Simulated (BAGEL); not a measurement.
# C4H6 (1-methylcyclopropene) at HF/6-31G(d) (density fitting with cc-pvqz-jkfit, spherical functions)

What is the vertical ionisation energy of C4H6 (1-methylcyclopropene) at HF/6-31G* (density fitting with cc-pvqz-jkfit, spherical functions)? 

The results are computed with BAGEL 1.2.2.

2 further runs of the same task are left out: 2 set aside as unsound or not needed. Runs told in other sessions of the task aren't counted.

**What was measured.**

From NIST CCCBDB, for the gas: dipole moment 0.84 D.

The results are compared with them further down.

## 1. Starting point

C4H6 has 10 atoms, charge 0, and is taken as a singlet. SMILES: `CC1=CC1`. The coordinates come from a PBE0-D4/def2-TZVP relaxation.

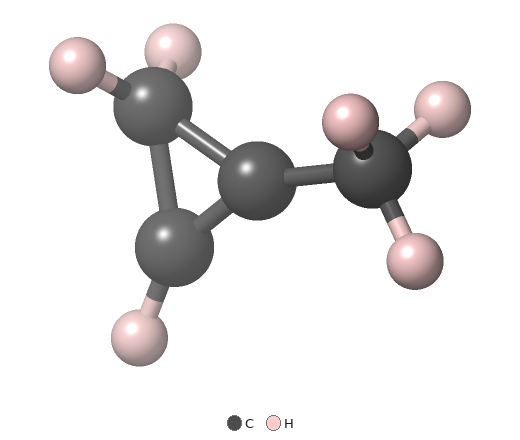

The structure, seen from a chosen angle (carbon dark grey, hydrogen pink).

## 2. A single-point energy at HF/6-31G(d) (density fitting with cc-pvqz-jkfit, spherical functions)

Input file input.json:

```json
{ "bagel" : [

{
  "title" : "molecule",
  "basis" : "6-31gs.json",
  "df_basis" : "cc-pvqz-jkfit",
  "angstrom" : "true",
  "geometry" : [
    { "atom" : "C", "xyz" : [      -1.052000,       0.764450,      -0.696000 ] },
    { "atom" : "C", "xyz" : [      -0.077490,      -0.131870,      -0.065620 ] },
    { "atom" : "C", "xyz" : [       0.394240,      -1.304990,       0.184780 ] },
    { "atom" : "C", "xyz" : [       1.141980,      -0.163730,       0.805090 ] },
    { "atom" : "H", "xyz" : [      -1.795560,       0.210480,      -1.271520 ] },
    { "atom" : "H", "xyz" : [      -1.567100,       1.360960,       0.062940 ] },
    { "atom" : "H", "xyz" : [      -0.545630,       1.469970,      -1.361510 ] },
    { "atom" : "H", "xyz" : [       0.347530,      -2.374650,       0.071740 ] },
    { "atom" : "H", "xyz" : [       1.046760,       0.029530,       1.875710 ] },
    { "atom" : "H", "xyz" : [       2.107280,       0.139860,       0.394370 ] }
  ]
},

{ "title" : "hf" },

{ "title" : "print", "file" : "orbitals.molden", "orbitals" : "true" }

]}
```

The basis set 6-31G* is read from a file made from the Basis Set Exchange's data (not shown).

The run is started by

```console
$ BAGEL_NUM_THREADS=1 BAGEL input.json > input.out
```

Standard output:

```text
* using 1 threads per process

  ===============================================================
  ===============================================================

  *** Geometry ***

  { "atom" : "C", "xyz" : [     -1.987992,      1.444601,     -1.315249 ] },
  { "atom" : "C", "xyz" : [     -0.146435,     -0.249198,     -0.124004 ] },
  { "atom" : "C", "xyz" : [      0.745006,     -2.466074,      0.349184 ] },
  { "atom" : "C", "xyz" : [      2.158029,     -0.309405,      1.521400 ] },
  { "atom" : "H", "xyz" : [     -3.393117,      0.397750,     -2.402825 ] },
  { "atom" : "H", "xyz" : [     -2.961390,      2.571842,      0.118939 ] },
  { "atom" : "H", "xyz" : [     -1.031091,      2.777841,     -2.572881 ] },
  { "atom" : "H", "xyz" : [      0.656737,     -4.487438,      0.135569 ] },
  { "atom" : "H", "xyz" : [      1.978090,      0.055804,      3.544578 ] },
  { "atom" : "H", "xyz" : [      3.982182,      0.264297,      0.745251 ] },

  Number of auxiliary basis functions:      730

  Since a DF basis is specified, we compute 2- and 3-index integrals:
    o Being stored without compression. Storage requirement is 0.027 GB

  Number of basis functions:       68
  Number of electrons      :       30

    * METHOD: MOLECULE                             0.55

  *** RHF ***

  === Nuclear Repulsion ===
   108.7347704918

      * DIIS with orbital gradients will be used.

  === RHF iteration (6-31gs.json) ===
      0       -154.76739671          0.01601182           0.06
      1       -154.85594933          0.00561247           0.06
      2       -154.86568932          0.00174460           0.06
      3       -154.86674872          0.00024204           0.06
      4       -154.86677432          0.00009972           0.06
      5       -154.86677811          0.00002354           0.06
      6       -154.86677848          0.00001355           0.06
      7       -154.86677860          0.00000457           0.06
      8       -154.86677863          0.00000136           0.06
      9       -154.86677864          0.00000047           0.06
     10       -154.86677864          0.00000014           0.06
     11       -154.86677864          0.00000003           0.06
     12       -154.86677864          0.00000001           0.06
     13       -154.86677864          0.00000000           0.06
    * SCF iteration converged.

    * Permanent dipole moment:
           (    0.279194,    -0.049165,     0.195946) a.u.

    * METHOD: HF                                   1.02

    * METHOD: PRINT                                0.01

  ===============================================================
```

Run time: 1.7 s. Hardware: 1 thread of Arm Neoverse V1, shared host; peak memory 0.12 GiB.

## 3. The doublet cation at the same level

Input file hf.json:

```json
{ "bagel": [

{
  "title": "molecule",
  "basis": "6-31gs.json",
  "df_basis": "cc-pvqz-jkfit",
  "angstrom": true,
  "geometry": [
    { "atom": "C", "xyz": [      -1.052000,       0.764450,      -0.696000 ] },
    { "atom": "C", "xyz": [      -0.077490,      -0.131870,      -0.065620 ] },
    { "atom": "C", "xyz": [       0.394240,      -1.304990,       0.184780 ] },
    { "atom": "C", "xyz": [       1.141980,      -0.163730,       0.805090 ] },
    { "atom": "H", "xyz": [      -1.795560,       0.210480,      -1.271520 ] },
    { "atom": "H", "xyz": [      -1.567100,       1.360960,       0.062940 ] },
    { "atom": "H", "xyz": [      -0.545630,       1.469970,      -1.361510 ] },
    { "atom": "H", "xyz": [       0.347530,      -2.374650,       0.071740 ] },
    { "atom": "H", "xyz": [       1.046760,       0.029530,       1.875710 ] },
    { "atom": "H", "xyz": [       2.107280,       0.139860,       0.394370 ] }
  ]
},

{
  "title": "uhf",
  "charge": 1,
  "nopen": 1
},

{
  "title": "print",
  "file": "orbitals.molden",
  "orbitals": true
}

]}
```

The basis set 6-31G* is read from a file made from the Basis Set Exchange's data (not shown).

The run is started by

```console
$ BAGEL_NUM_THREADS=1 BAGEL hf.json > hf.out
```

Standard output:

```text
* using 1 threads per process

  ===============================================================
  ===============================================================

  *** Geometry ***

  { "atom" : "C", "xyz" : [     -1.987992,      1.444601,     -1.315249 ] },
  { "atom" : "C", "xyz" : [     -0.146435,     -0.249198,     -0.124004 ] },
  { "atom" : "C", "xyz" : [      0.745006,     -2.466074,      0.349184 ] },
  { "atom" : "C", "xyz" : [      2.158029,     -0.309405,      1.521400 ] },
  { "atom" : "H", "xyz" : [     -3.393117,      0.397750,     -2.402825 ] },
  { "atom" : "H", "xyz" : [     -2.961390,      2.571842,      0.118939 ] },
  { "atom" : "H", "xyz" : [     -1.031091,      2.777841,     -2.572881 ] },
  { "atom" : "H", "xyz" : [      0.656737,     -4.487438,      0.135569 ] },
  { "atom" : "H", "xyz" : [      1.978090,      0.055804,      3.544578 ] },
  { "atom" : "H", "xyz" : [      3.982182,      0.264297,      0.745251 ] },

  Number of auxiliary basis functions:      730

  Since a DF basis is specified, we compute 2- and 3-index integrals:
    o Being stored without compression. Storage requirement is 0.027 GB

  Number of basis functions:       68
  Number of electrons      :       30

    * METHOD: MOLECULE                             0.55

  *** Open-shell HF ***

  === Nuclear Repulsion ===
   108.7347704918

      * DIIS with orbital gradients will be used.

  === UHF iteration (6-31gs.json) ===
      0       -154.48334031          0.02670047           0.12
      1       -154.56315992          0.00777631           0.13
      2       -154.57177835          0.00314129           0.13
      3       -154.57372004          0.00161415           0.12
      4       -154.57442567          0.00062891           0.12
      5       -154.57465280          0.00018301           0.12
      6       -154.57467268          0.00005504           0.12
      7       -154.57467720          0.00003088           0.13
      8       -154.57467962          0.00001594           0.13
      9       -154.57468020          0.00000895           0.13
     10       -154.57468043          0.00000517           0.13
     11       -154.57468048          0.00000159           0.13
     12       -154.57468049          0.00000079           0.13
     13       -154.57468049          0.00000026           0.13
     14       -154.57468049          0.00000013           0.13
     15       -154.57468049          0.00000005           0.13
     16       -154.57468049          0.00000002           0.12
     17       -154.57468049          0.00000002           0.12
     18       -154.57468049          0.00000001           0.12
    * SCF iteration converged.

    * S^2 (UHF) is 0.7591

    * Permanent dipole moment:
           (   -0.139020,     0.384019,    -0.071154) a.u.

    * METHOD: UHF                                  2.56

    * METHOD: PRINT                                0.01

  ===============================================================
```

Wall time 3.3 s (1 thread of Arm Neoverse V1, shared host); peak memory 0.12 GiB.

## 4. What came out

Level: HF/6-31G* (density fitting with cc-pvqz-jkfit, spherical functions).

| quantity | value |
| --- | --- |
| singlet C4H6: total energy | -154.86678 Eh |
| singlet C4H6: dipole moment | 0.88 D |
| singlet C4H6: HOMO energy | -9.20 eV |
| singlet C4H6: LUMO energy | 5.23 eV |
| singlet C4H6: HOMO–LUMO gap | 14.42 eV |
| doublet cation: total energy | -154.57468 Eh |
| doublet cation: ⟨S²⟩ | 0.759 |
| vertical ionisation energy (to the doublet cation) | 7.948 eV |

In words: Removing an electron at fixed nuclei costs 7.95 eV (183 kcal/mol). The negative HOMO energy of the first species, 9.20 eV, lies 1.25 eV above that difference. At HF/6-31G*: The measured dipole moment is 0.84 D (NIST CCCBDB); the computed value is 0.04 D (4 %) too high.
